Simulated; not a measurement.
# MgO (Fm-3m): H_O, q = +1, part 2 of 2

Aim: the structure, spin and electronic states of H_O in MgO (Fm-3m) with charge +1. The model is a cell of 64 host atoms with 1 O taken out and 1 H put in.

Plane-wave PAW DFT, r2SCAN; relaxation and single points of a defect supercell at fixed charge in a uniform background.

So far: The structure; Geometry, r2SCAN.

## Step 3: Levels and charges at this geometry

Level of this step: plane-wave PAW DFT, r2SCAN; single point of a charged defect supercell on the structure relaxed with r2SCAN.

This run also reports how far each state near the gap is spread.

The input, qp1.point/input.yaml:

```yaml
crystal:
  checkpoint: "../qp1.relax_smeared.run"
  host: checkpoint
total_charge: 1
basis:
  ecutwfc: 500
  xc_grid: 2
hamiltonian:
  xc: r2scan
kpoints:
  mp_grid: { grid: [1, 1, 1] }
scf:
  occupations: { method: fermi_dirac, width: 0.01 }
  max_iter: 80
output:
  forces: true
  eigenvalues: true
  charged_corrections:
    epsilon: 3.25
    static_epsilon: 10.37
    defect_position: [0.25, 0.5, 0.5]
  eigenstates: { localisation: true }
  populations: true
  band_densities: [{ bands: [v1, v1] }, { bands: [c1, c1] }]
  write_density: true
  write_potential: true
  volumetric_format: npy
checkpoint:
  read: "../qp1.relax_smeared.run"
  write: "../qp1.point.run"
  compress: false
  write_wavefunctions: false
  write_every: 100000
```

The run is started by

```sh
$ dft run input.yaml --threads 4 --pin off --max-ram 7536MiB --backend cpu --events-out ev --progress --plain --runs-dir out
```

Numbers of over 12 decimals in the logs are rounded to 6 here.

Output:

```text
[...]
crystal.checkpoint: the structure is that of <dir>, a `relax` run, at its step 6: its result, under r2scan at a charge of 1 e; 64 atoms read, 0 with a starting moment; crystal.structure_sha256 for this input is
[...]
Crystal: 64 atoms, lattice volume = 594.552 Å³
Basis set: ecut = 500 eV, 15203 PW (Γ), exchange–correlation on 128×128×128 points (8 copies of the dense FFT grid, shifted against one another)
Bands: 317, of which v1, the nominal top of the filled ones, is band 253 counted from 1 (252 counted from 0)
Symmetry: 1 space group operations
[...]
k-points: 1
[...]
SCF iter   1: F=—  HF=-79401.587005 eV  |F-HF|=—  |Δ(HF+E_count)|=         —  Δρ=9.44e-7  dr2=3.70e-9  dr2_τ=2.27e-10  ethr=2.31e-12  ⟨swp⟩=4.0  Hψ=779  notcnv=0
[...]
SCF iter   2: F=-79401.587005 eV  HF=-79401.587005 eV  |F-HF|=7.57e-10  |Δ(HF+E_count)|=   1.18e-9  Δρ=5.63e-7  dr2=1.43e-9  dr2_τ=6.68e-11  ethr=1.00e-12  ⟨swp⟩=5.0  Hψ=1205  notcnv=0
SCF 1 converged in 2 iterations: F = -79401.587005 eV  dr2 = 1.43e-9
[...]
SCF converged after 2 iterations
Free energy (F): -79401.587005 eV
[...]
Internal energy: -79401.587005 eV  (E = F + TS)
E sigma→0 (E₀):  -79401.587005 eV
Fermi energy:    10.635891 eV
[...]
--- Forces (eV/Å), atoms counted from 1 ---
  atom   1  Mg     0.00250616    -0.00317460    -0.00038654
  atom   2  Mg     0.00228553    -0.00294252    -0.00036512
  [... 9 atoms left out ...]
  atom  12  Mg     0.00120230    -0.00432654    -0.00055885
  [... 6 atoms left out ...]
  atom  19  Mg     0.00165883    -0.00249398    -0.00082491
  [... 5 atoms left out ...]
  atom  25  Mg     0.00310100    -0.00238896    -0.00032727
  [... 1 atom left out ...]
  atom  27  Mg     0.00131982    -0.00250771     0.00017185
  atom  28  Mg     0.00147349    -0.00304448    -0.00076056
  atom  29  O      0.00155855    -0.00325223     0.00051002
  atom  30  O      0.00130908    -0.00170112    -0.00033520
  atom  31  H      0.00543000    -0.00452768    -0.00073221
  atom  32  O      0.00262922    -0.00249321     0.00036843
  [... 24 atoms left out ...]
  atom  57  Mg     0.00409531    -0.00231198    -0.00065543
  [... 7 atoms left out ...]
  max |Σ_I F_I| component: 1.93e-1 eV/Å
--- Charged-cell corrections in eV (Makov–Payne, q = +1.000 e, ε = 3.250 of the electrons, 10.370 with the ions) ---
[...]
E_corr1          = +0.747504  (monopole, q²α_M/2εL)
  F Makov-Payne    = n/a  (the rows are of the electrons' constant alone; dft place-levels tells what screens the charge)
[...]
--- Band table (eV) ---
[...]
--- Löwdin populations: 64 sites ---
  site symbol       q [e]
     0     Mg      8.4358
     1     Mg      8.4355
  [... 9 atoms left out ...]
    11     Mg      8.4428
  [... 6 atoms left out ...]
    18     Mg      8.4428
  [... 5 atoms left out ...]
    24     Mg      8.4427
  [... 1 atom left out ...]
    26     Mg      8.4428
    27     Mg      8.4428
    28      O      7.4159
    29      O      7.4159
    30      H      1.6754
    31      O      7.4159
  [... 24 atoms left out ...]
    56     Mg      8.4428
  [... 7 atoms left out ...]
  spilling = 0.008702 (of n_electrons = 506.000000)
--- Band densities, each state counted as filled ---
  window                                       electrons  max residual (eV)  cut levels
  bands: [v1, v1]                               2.000000             1.9e-9           1
  bands: [c1, c1]                               2.000000             1.0e-5           0
```

The job ended after 3.6 s (4 threads of Intel Xeon 6975P-C (Granite Rapids), shared host; peak memory 1.1 GiB).

From eigenstates.tsv, first k-point; energies on the run's zero. The participation number counts the atoms that a state is spread over, of 64; bands count from 0.

| spin | band | energy (eV) | occupation | participation | largest share on | share |
| --- | --- | --- | --- | --- | --- | --- |
| both | 247 | 7.081 | 2.00 | 17.2 | O54 | 0.09 |
| both | 248 | 7.081 | 2.00 | 17.2 | O38 | 0.09 |
| both | 249 | 7.081 | 2.00 | 15.5 | O40 | 0.09 |
| both | 250 | 7.662 | 2.00 | 33.0 | O39 | 0.04 |
| both | 251 | 7.662 | 2.00 | 32.7 | O55 | 0.04 |
| both | 252 | 7.662 | 2.00 | 32.8 | O39 | 0.04 |
| both | 253 | 13.599 | 0.00 | 63.1 | O39 | 0.02 |
| both | 254 | 14.976 | 0.00 | 9.5 | H31 | 0.28 |
| both | 255 | 14.976 | 0.00 | 9.2 | H31 | 0.28 |
| both | 256 | 14.976 | 0.00 | 9.2 | H31 | 0.28 |
| both | 257 | 16.599 | 0.00 | 60.2 | Mg34 | 0.02 |

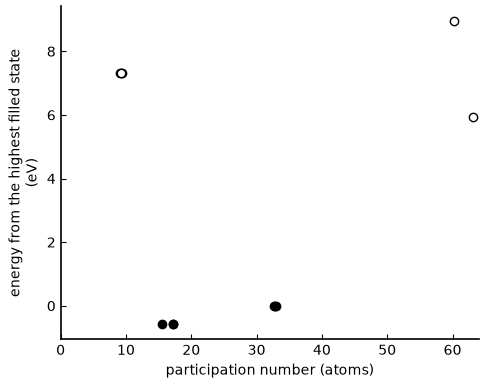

States next to the filling edge at the first k-point: energy against spread. Filled marks are occupied, open marks empty.

Under r2SCAN at the zone centre alone, the highest filled state is spread over 33 of 64 atoms, and the lowest empty one, 5.94 eV above it, is spread over 63 of 64 atoms.

Löwdin populations of the atoms near the centre, and their excess over far atoms of the same element, which can also hold differences between inequivalent host sites (the log counts sites from 0):

| atom | distance from the centre (Å) | electrons | excess |
| --- | --- | --- | --- |
| H31 | 0.00 | 1.675 | - |
| Mg28 | 2.19 | 8.443 | 0.007 |
| Mg25 | 2.19 | 8.443 | 0.007 |
| Mg27 | 2.19 | 8.443 | 0.007 |
| Mg19 | 2.19 | 8.443 | 0.007 |
| Mg57 | 2.20 | 8.443 | 0.007 |
| Mg12 | 2.20 | 8.443 | 0.007 |
| O30 | 2.93 | 7.416 | -0.001 |

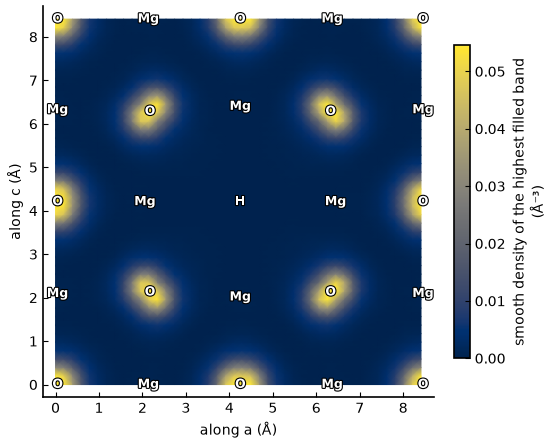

Smooth density of the highest filled band in the ac plane at fractional y = 0.500, through the centre, with atoms of Mg and O and H within 0.45 Å of it.

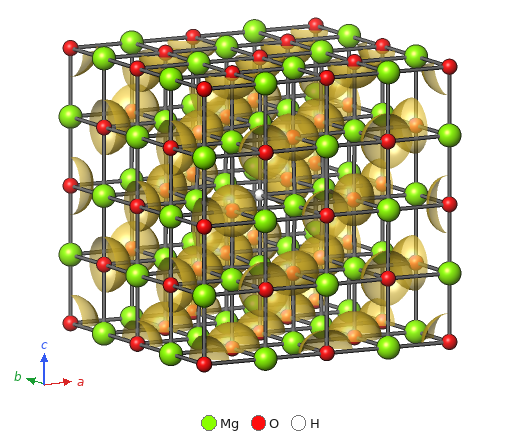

Surface of smooth density of the highest filled band = 0.008 Å⁻³, which holds about 70 % of the integral of its size.

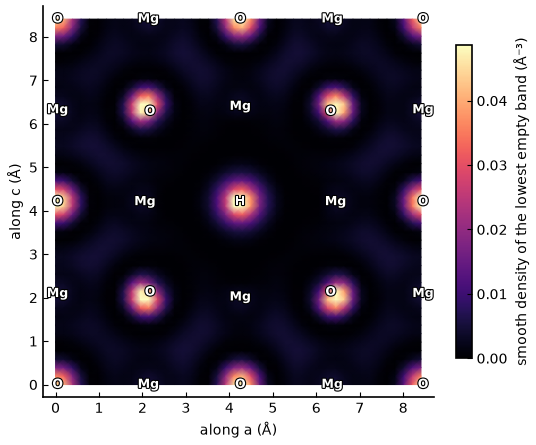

Smooth density of the lowest empty band in the ac plane at fractional y = 0.500, through the centre, with atoms of Mg and O and H within 0.45 Å of it.

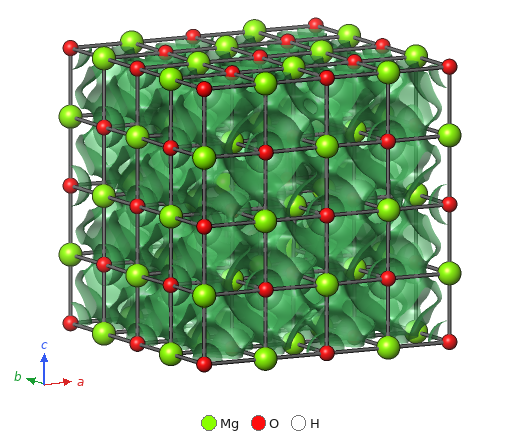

Surface of smooth density of the lowest empty band = 0.0034 Å⁻³, which holds about 70 % of the integral of its size.

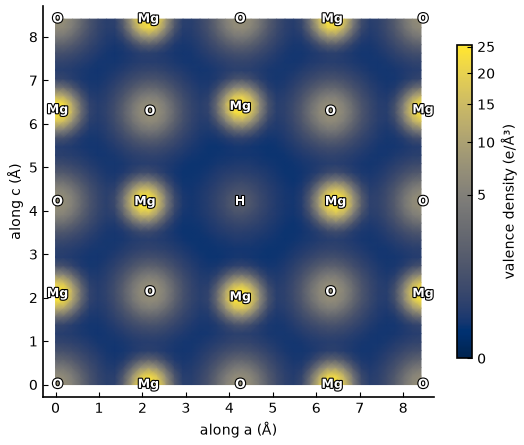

Valence density in the ac plane at fractional y = 0.500, through the centre, with atoms of Mg and O and H within 0.45 Å of it. It is the smooth field of the valence electrons, not physical close to the nuclei. The colour scale is stretched toward low values.

From the caveats of place-levels on the r2SCAN run of this state at the zone centre alone, each cut to its opening words:

- charge +1: it parts from the run at its places by a charge that spreads by about 3.3 Å along one vector (1.5 Å or more is wide), by its potential at epsilon 3.25, taken [...]
- charge +1: its only k-point is the zone centre, where a defect's energies can be off by tenths of an eV or more

## Step 4: Summary of results

```json
{"charge": "+1", "total moment": "none, the run has no spin polarisation", "energy gained in the first finished relaxation of this state as set up": "1.64 eV, from the randomly displaced start", "largest displacement from the ideal sites": "0.09 Å", "neighbours of H31": "Mg 2.19, Mg 2.19, Mg 2.19, Mg 2.19, Mg 2.19, Mg 2.19 Å", "move of H31 off its site": "0.00 Å", "highest filled state at the first k-point": "spread over 33 of 64 atoms", "lowest empty state at the first k-point": "5.94 eV above it, spread over 63 of 64 atoms"}
```

**Reading.** At charge +1 the cell relaxes by 1.64 eV from its start (a figure that depends in part on that start) in its first finished relaxation; after the last one (r2SCAN) atoms stand up to 0.09 Å from the ideal sites; at the first k-point the highest filled state is spread over 33 of 64 atoms and the lowest empty one lies 5.94 eV above it. place-levels (r2SCAN) holds charge +1 at 0 μB. The energy fell by 1.642 eV from the randomly displaced start; against the sites as typed, Mg28 ends farthest off, by 0.09 Å, once the mean shift is taken out. Against a neutral run at the same places, place-levels reads the difference in charge as wide (3.26 Å where it is widest against the cell, wide from 1.46 Å); the carrier so read can be that of either run. What this leaves open: sampling at the zone centre alone can move energies of charged and open-shell states by tenths of an eV or more in cells of this size; the images are only 8.4 Å apart; r2SCAN makes the gap too small and tends to spread out bound carriers.

[Logs are printed without paths, hosts, clocks, repeated set-up lines and the standing remarks that a program may print on its own settings, such as how far it seeks lower states.]

[Hosts, paths, dates, database ids (printed as entryN), source tags and the programs' standing remarks are cut or masked in the printed files.]

[A defect's name tells the site on which it was built; relaxed atoms can leave that site.]

[For some hosts the program warned that the k-mesh of the response run may be too coarse for force constants and the static dielectric constant; such warnings are not shown here.]
